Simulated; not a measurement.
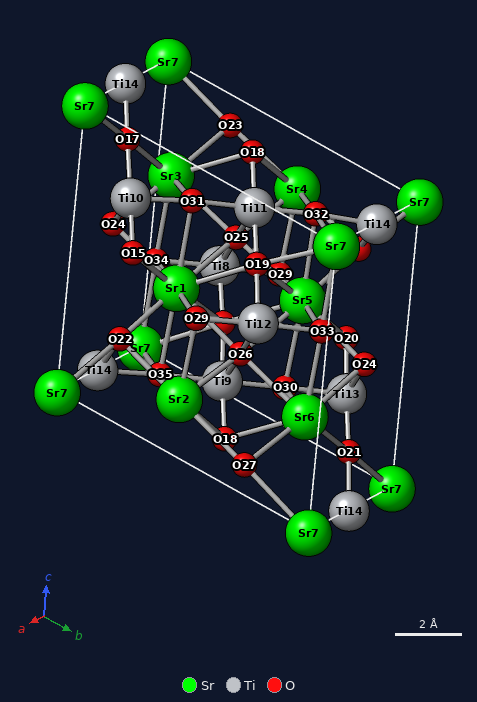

The structure as given in the input (ball-and-stick view of the cell of the calculation, seen slightly off an axis; atoms are numbered from 1 in the order of the input).

## Run report: SrTiO₃, geometry relaxation (part 1 of 3)

SrTiO₃ (35 atoms in the cell), computed with DFT PBE, scalar-relativistic, plane waves, PAW, no spin polarisation.

The structure derives from a Materials Project entry. It belongs to a series of runs on one base structure; here: the perfect supercell shaken and relaxed. Figures and captions count atoms from 1; the log counts them from 0 in places.

The program's output:
```
Engine: dft, aarch64-unknown-linux-gnu
Pseudopotentials: kind: paw
Pseudopotential: Sr, paw, valence charge 10, recommended cutoff 420 eV (normal), Sr.paw
Pseudopotential: Ti, paw, valence charge 12, recommended cutoff 420 eV (normal), Ti.paw
Pseudopotential: O, paw, valence charge 6, recommended cutoff 420 eV (normal), O.paw
Functional definition: PBE
  parameter kappa = 0.804
  parameter beta = 0.06672455060314922
  exchange = pbe_x(kappa = kappa, mu = beta*pi^2/3)
  correlation = pbe_c(beta = beta)
Crystal: 35 atoms, lattice volume = 426.980 Å³
Basis set: ecut = 420 eV, 8365 PW (Γ), exchange–correlation on 96×120×120 points (8 copies of the dense FFT grid, shifted against one another)
Bands: 175, of which v1, the nominal top of the filled ones, is band 140 counted from 1 (139 counted from 0)
Symmetry: 1 space group operations
Space group: P1 (ITA 1), of the structure as read, at distance tolerance 7.5e-5 Å
k-points: 14 of 27 (time reversal used)
Non-local potential: Sr, projectors of the file, l = 0: 3, l = 1: 2, l = 2: 2
Non-local potential: Ti, projectors of the file, l = 0: 3, l = 1: 2, l = 2: 3, l = 3: 1
Non-local potential: O, projectors of the file, l = 0: 2, l = 1: 2, l = 2: 1
PAW form: soft (Blöchl's): semilocal exchange-correlation on the pseudo side does not see the compensation charge
PAW one-centre angular grid: Sr, 110 points (default); XC on 64 Gauss nodes
PAW one-centre angular grid: Ti, 590 points (default); XC on 64 Gauss nodes
PAW one-centre angular grid: O, 110 points (default); XC on 64 Gauss nodes
Initial density: superposition of atomic densities (neutral atoms: chi_scale 0, normalization atom), corrected by the library's trained network
Initial wavefunctions: pseudopotential atomic-orbital guess
Functional: x = pbe(κ = 0.804, μ = 0.2195149727645171), c = pbe(β = 0.06672455060314922)
SCF iter   1: F=—  HF=-54280.411904 eV  |F-HF|=—  |Δ(HF+E_count)|=         —  Δρ=2.08e-3  dr2=1.27e-2  ethr=1.77e-3  ⟨swp⟩=7.5  Hψ=11080  notcnv=0  defer=55
preconditioner: auto → Resta (q_TF=auto, 2.543 Å⁻¹)  ε∞=5.7  [insulator: Δε(μ)=1.705 eV  Ē_g=12.003 eV  σ=0.020 eV  W_gap=1.00  n_scr=108 (ndim 8)  ℏωp=26.0 eV  f_vac=0.001  D(μ)=0.00/eV (n_scr^D=0)  ε∞_Penn≈5.7]
SCF iter   2: F=—  HF=-54280.415837 eV  |F-HF|=—  |Δ(HF+E_count)|=   3.93e-3  Δρ=9.42e-4  dr2=2.24e-3  ethr=4.54e-6  ⟨swp⟩=3.0  Hψ=4456  notcnv=0  defer=395
SCF iter   3: F=—  HF=-54280.416693 eV  |F-HF|=—  |Δ(HF+E_count)|=   8.56e-4  Δρ=1.90e-4  dr2=2.02e-4  ethr=8.01e-7  ⟨swp⟩=2.0  Hψ=2923  notcnv=0  defer=395
iter 4 did not close the SCF: its close was put off for the readings that it lacked (scf_convergence_deferred on its scf_iter line)
SCF iter   4: F=-54280.416691 eV  HF=-54280.416701 eV  |F-HF|=1.06e-5  |Δ(HF+E_count)|=   7.96e-6  Δρ=4.63e-5  dr2=1.92e-5  ethr=7.20e-8  ⟨swp⟩=2.0  Hψ=2931  notcnv=0  defer=395
iter 5 did not close the SCF: its close was put off for the readings that it lacked (scf_convergence_deferred on its scf_iter line)
SCF iter   5: F=-54280.416700 eV  HF=-54280.416701 eV  |F-HF|=9.64e-7  |Δ(HF+E_count)|=   6.54e-7  Δρ=2.45e-5  dr2=2.08e-6  ethr=6.86e-9  ⟨swp⟩=2.0  Hψ=3286  notcnv=0  defer=395
SCF iter   6: F=-54280.416700 eV  HF=-54280.416700 eV  |F-HF|=1.16e-8  |Δ(HF+E_count)|=   1.01e-7  Δρ=4.26e-6  dr2=7.26e-8  ethr=7.45e-10  ⟨swp⟩=11.6  Hψ=12076  notcnv=0
SCF 1 converged in 6 iterations: F = -54280.416700 eV  dr2 = 7.26e-8
  greatest PAW one-centre occupation: 0.999 electrons in one spin orbital (limit 2), on the Ti atom at site 9 (counted from 0), in its partial waves of l = 0
relax step   1: F+E_penalty+E_count = -54280.41670047 eV  Δ(F+E_penalty+E_count) = +0.000e0 eV  max|allowed force component| = 1.871e0 eV/Å  Δτ_max = 0.0000 Å  (6 SCF iters, dr2 threshold 2.25e-5 eV, accepted)
Initial density: handed on by an earlier stage of this run
Initial wavefunctions: those handed on with the density
iter 1 solved again at ethr=4.94e-4 eV; its pass at ethr=3.10e-3 eV (dr2=1.38e0 eV) is discarded
SCF iter   1: F=—  HF=-54281.577826 eV  |F-HF|=—  |Δ(HF+E_count)|=         —  Δρ=1.31e-2  dr2=1.38e0  ethr=4.94e-4  ⟨swp⟩=1.0  Hψ=8923  notcnv=0  defer=403
preconditioner: auto → Resta (q_TF=auto, 2.543 Å⁻¹)  ε∞=5.7  [insulator: Δε(μ)=1.843 eV  Ē_g=12.058 eV  σ=0.020 eV  W_gap=1.00  n_scr=108 (ndim 8)  ℏωp=26.0 eV  f_vac=0.001  D(μ)=0.00/eV (n_scr^D=0)  ε∞_Penn≈5.7]
SCF iter   2: F=—  HF=-54281.314795 eV  |F-HF|=—  |Δ(HF+E_count)|=   2.63e-1  Δρ=6.18e-3  dr2=3.86e-1  ethr=4.94e-4  ⟨swp⟩=3.0  Hψ=3334  notcnv=0  defer=403
SCF iter   3: F=—  HF=-54281.208615 eV  |F-HF|=—  |Δ(HF+E_count)|=   1.06e-1  Δρ=1.32e-3  dr2=1.63e-2  ethr=1.38e-4  ⟨swp⟩=3.6  Hψ=3413  notcnv=0  defer=403
SCF iter   4: F=—  HF=-54281.205200 eV  |F-HF|=—  |Δ(HF+E_count)|=   3.42e-3  Δρ=5.28e-4  dr2=1.14e-3  ethr=5.83e-6  ⟨swp⟩=2.5  Hψ=4156  notcnv=0  defer=410
SCF iter   5: F=—  HF=-54281.205261 eV  |F-HF|=—  |Δ(HF+E_count)|=   6.12e-5  Δρ=1.29e-4  dr2=7.63e-5  ethr=4.06e-7  ⟨swp⟩=2.0  Hψ=3503  notcnv=0  defer=410
SCF iter   6: F=-54281.205290 eV  HF=-54281.205294 eV  |F-HF|=4.09e-6  |Δ(HF+E_count)|=   3.30e-5  Δρ=6.09e-5  dr2=1.13e-5  ethr=2.73e-8  ⟨swp⟩=14.1  Hψ=13198  notcnv=0
SCF 2 converged in 6 iterations: F = -54281.205290 eV  dr2 = 1.13e-5
  greatest PAW one-centre occupation: 0.999 electrons in one spin orbital (limit 2), on the Ti atom at site 10 (counted from 0), in its partial waves of l = 0
relax step   2: F+E_penalty+E_count = -54281.20529004 eV  Δ(F+E_penalty+E_count) = -7.886e-1 eV  max|allowed force component| = 6.927e-1 eV/Å  Δτ_max = 0.1953 Å  (6 SCF iters, dr2 threshold 1.00e-4 eV, accepted)
iter 1 solved again at ethr=2.74e-4 eV; its pass at ethr=3.10e-3 eV (dr2=7.66e-1 eV) is discarded
SCF iter   1: F=—  HF=-54281.662622 eV  |F-HF|=—  |Δ(HF+E_count)|=         —  Δρ=1.17e-2  dr2=7.72e-1  ethr=2.74e-4  ⟨swp⟩=1.1  Hψ=8371  notcnv=0  defer=409
preconditioner: auto → Resta (q_TF=auto, 2.543 Å⁻¹)  ε∞=5.6  [insulator: Δε(μ)=2.047 eV  Ē_g=12.095 eV  σ=0.020 eV  W_gap=1.00  n_scr=108 (ndim 8)  ℏωp=26.0 eV  f_vac=0.000  D(μ)=0.00/eV (n_scr^D=0)  ε∞_Penn≈5.6]
SCF iter   2: F=—  HF=-54281.518736 eV  |F-HF|=—  |Δ(HF+E_count)|=   1.44e-1  Δρ=6.31e-3  dr2=2.52e-1  ethr=2.74e-4  ⟨swp⟩=3.1  Hψ=2650  notcnv=0  defer=409
SCF iter   3: F=—  HF=-54281.453805 eV  |F-HF|=—  |Δ(HF+E_count)|=   6.49e-2  Δρ=1.13e-3  dr2=7.00e-3  ethr=9.02e-5  ⟨swp⟩=3.4  Hψ=3417  notcnv=0  defer=409
SCF iter   4: F=—  HF=-54281.452534 eV  |F-HF|=—  |Δ(HF+E_count)|=   1.27e-3  Δρ=4.09e-4  dr2=7.21e-4  ethr=2.50e-6  ⟨swp⟩=2.0  Hψ=3951  notcnv=0  defer=409
SCF iter   5: F=—  HF=-54281.452576 eV  |F-HF|=—  |Δ(HF+E_count)|=   4.18e-5  Δρ=9.64e-5  dr2=5.07e-5  ethr=2.58e-7  ⟨swp⟩=2.0  Hψ=3343  notcnv=0  defer=409
SCF iter   6: F=-54281.452592 eV  HF=-54281.452593 eV  |F-HF|=7.67e-7  |Δ(HF+E_count)|=   1.67e-5  Δρ=3.78e-5  dr2=4.72e-6  ethr=1.07e-8  ⟨swp⟩=14.1  Hψ=12822  notcnv=0
SCF 3 converged in 6 iterations: F = -54281.452592 eV  dr2 = 4.72e-6
  greatest PAW one-centre occupation: 0.999 electrons in one spin orbital (limit 2), on the Ti atom at site 13 (counted from 0), in its partial waves of l = 0
relax step   3: F+E_penalty+E_count = -54281.45259199 eV  Δ(F+E_penalty+E_count) = -2.473e-1 eV  max|allowed force component| = 8.495e-2 eV/Å  Δτ_max = 0.1856 Å  (6 SCF iters, dr2 threshold 3.00e-5 eV, accepted)
SCF iter   1: F=—  HF=-54281.492992 eV  |F-HF|=—  |Δ(HF+E_count)|=         —  Δρ=5.41e-3  dr2=8.77e-2  ethr=4.92e-4  ⟨swp⟩=4.1  Hψ=5530  notcnv=0  defer=411
preconditioner: auto → Resta (q_TF=auto, 2.543 Å⁻¹)  ε∞=5.6  [insulator: Δε(μ)=2.200 eV  Ē_g=12.135 eV  σ=0.020 eV  W_gap=1.00  n_scr=108 (ndim 8)  ℏωp=26.0 eV  f_vac=0.000  D(μ)=0.00/eV (n_scr^D=0)  ε∞_Penn≈5.6]
SCF iter   2: F=—  HF=-54281.473857 eV  |F-HF|=—  |Δ(HF+E_count)|=   1.91e-2  Δρ=2.93e-3  dr2=2.77e-2  ethr=3.13e-5  ⟨swp⟩=2.0  Hψ=2903  notcnv=0  defer=411
SCF iter   3: F=—  HF=-54281.466553 eV  |F-HF|=—  |Δ(HF+E_count)|=   7.30e-3  Δρ=3.65e-4  dr2=4.63e-4  ethr=9.89e-6  ⟨swp⟩=2.0  Hψ=3535  notcnv=0  defer=411
SCF iter   4: F=—  HF=-54281.466651 eV  |F-HF|=—  |Δ(HF+E_count)|=   9.86e-5  Δρ=1.06e-4  dr2=3.79e-5  ethr=1.66e-7  ⟨swp⟩=2.0  Hψ=3502  notcnv=0  defer=411
SCF iter   5: F=—  HF=-54281.465747 eV  |F-HF|=—  |Δ(HF+E_count)|=   9.04e-4  Δρ=2.81e-5  dr2=3.39e-6  ethr=1.35e-8  ⟨swp⟩=2.0  Hψ=3506  notcnv=0  defer=411
SCF iter   6: F=—  HF=-54281.465748 eV  |F-HF|=—  |Δ(HF+E_count)|=   8.61e-7  Δρ=7.92e-6  dr2=2.23e-7  ethr=1.21e-9  ⟨swp⟩=2.0  Hψ=3509  notcnv=0  defer=411
SCF iter   7: F=-54281.465748 eV  HF=-54281.465748 eV  |F-HF|=9.75e-10  |Δ(HF+E_count)|=   4.82e-8  Δρ=2.37e-6  dr2=2.04e-8  ethr=3.57e-11  ⟨swp⟩=14.1  Hψ=12119  notcnv=0
SCF 4 converged in 7 iterations: F = -54281.465748 eV  dr2 = 2.04e-8
  greatest PAW one-centre occupation: 0.999 electrons in one spin orbital (limit 2), on the Ti atom at site 8 (counted from 0), in its partial waves of l = 0
relax step   4: F+E_penalty+E_count = -54281.46574811 eV  Δ(F+E_penalty+E_count) = -1.316e-2 eV  max|allowed force component| = 1.549e-2 eV/Å  Δτ_max = 0.0447 Å  (7 SCF iters, accepted)
```

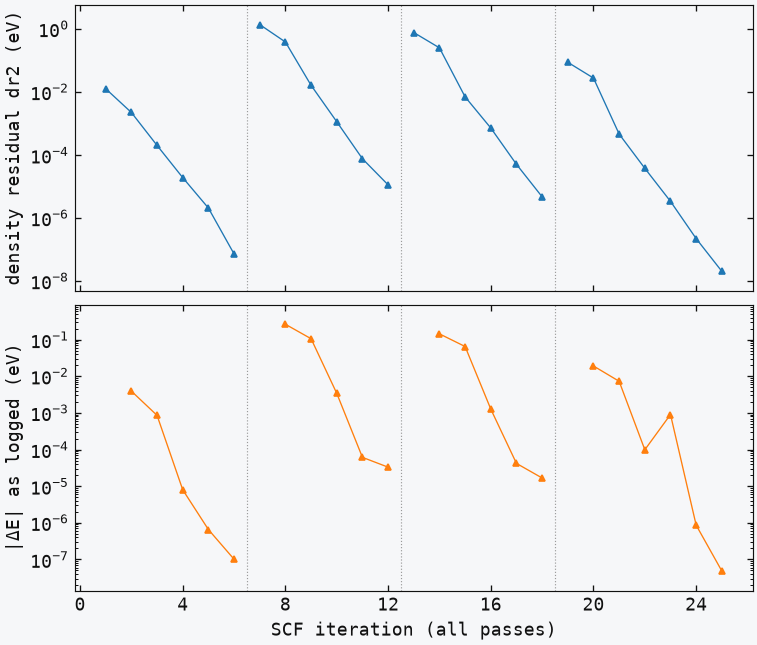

Convergence of the self-consistent field: density residual dr2 and size of the energy change against the SCF iteration. The dotted lines part the SCF passes of the relaxation: geometry steps, rejected trials and re-solves on a re-selected basis. The passes take 6, 6, 6 and 7 iterations.

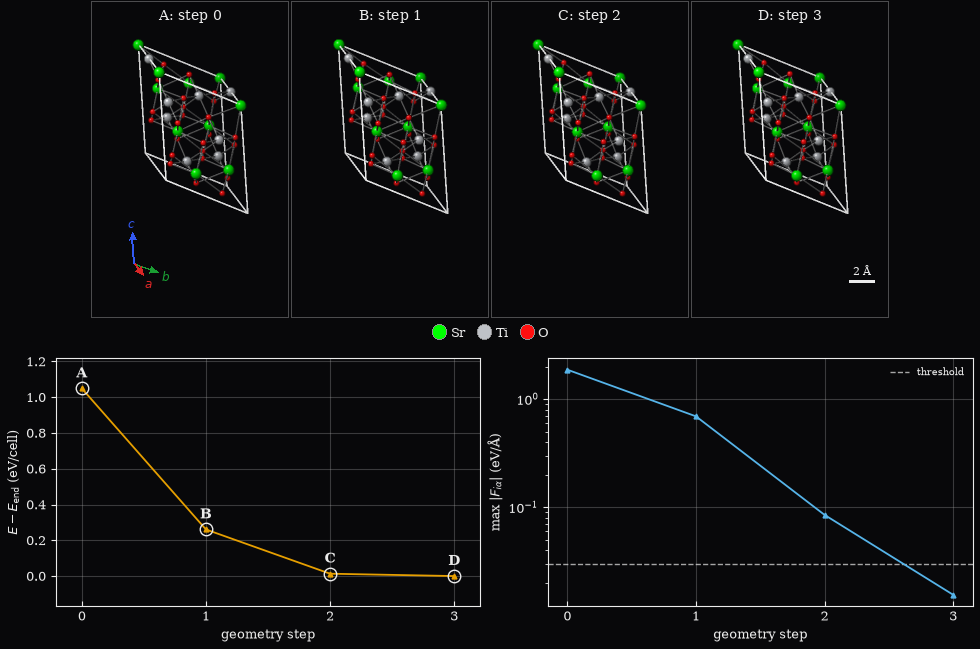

Frames of the relaxation (ball-and-stick view of the cell of the calculation, seen slightly off an axis) above the curves, on which the letters mark them (the first geometry is step 0 here and step 1 in the log).

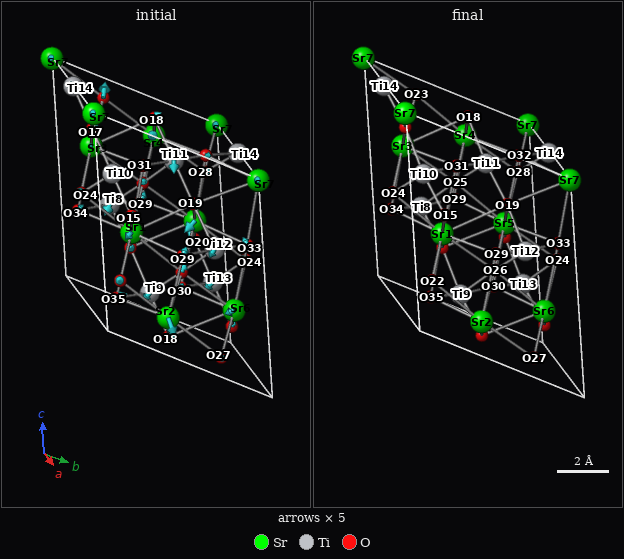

Before (left) and after (right) the relaxation, at one scale (ball-and-stick view of the cell of the calculation, seen slightly off an axis). The teal arrows give the displacements, magnified 5 times. The atom that moves furthest is Sr2 (0.17 Å). Largest moves by element: Sr 0.17 Å, O 0.17 Å, Ti 0.12 Å. The cell doesn't change. Distances before and after: Sr2–O23 2.979 → 2.694 Å, Sr2–O29 2.670 → 2.878 Å, Sr5–O17 2.683 → 2.872 Å, Sr2–O22 2.621 → 2.789 Å. Among the angles that change: O18–Ti9–O23 85.0° → 94.6°, O23–Ti9–O35 85.6° → 94.4°, Sr4–O29–Ti12 87.2° → 94.6°. The space group (tolerance 0.01 Å) goes from P1 (No. 1) to Cm (No. 8). Over 3 geometry steps the energy falls by 1.049 eV per cell of the calculation. The largest force component goes from 1.9 to 0.015 eV/Å. (Atoms are counted from 1 in the order of the input.)

```
SCF converged after 7 iterations
Free energy (F): -54281.465748 eV
Harris-Foulkes:  -54281.465748 eV  (|F-HF|=9.75e-10)
Internal energy: -54281.465748 eV  (E = F + TS)
E sigma→0 (E₀):  -54281.465748 eV
Fermi energy:    10.666870 eV
--- Per-component energies (eV) ---
  E_band       = -1524.655084
  E_kinetic    = 7325.839572
  E_local      = -16953.123937  (includes V_loc(G=0)·N_el)
  E_nonlocal   = 2436.646443
  E_hartree    = 5933.772692
  E_xc         = -3472.568664
  E_vxc        = -4001.958410  (∫ρ·V_xc dr)
  E_paw        = -29495.382213  (= ΣΔE_a)
  E_vpaw       = -2199.661635  (= ΣTr[D̂ρ^β])
  E_aug_tail   = 0.051279  (compensation charges beyond the density's cutoff)
  E_ewald      = -20056.700919
  E_smearing   = -0.000000  (= −TS)
  E_closure    = 0.000000  (closes the sum)
  Σ components = -54281.465748   (vs F -54281.465748, Δ=0.00e0)
```

Run time: the PBE relaxation behind this (35 atoms in its input) took 1.7 min (wall time) on 8 threads of Arm Neoverse V2, with a peak memory of 3.2 GiB. Command: `dft run input.yaml --threads 8 --pin off --max-ram 16384MiB --backend cpu --events-out ev --progress --plain --runs-dir out`. The host was shared, and the program was a development build.
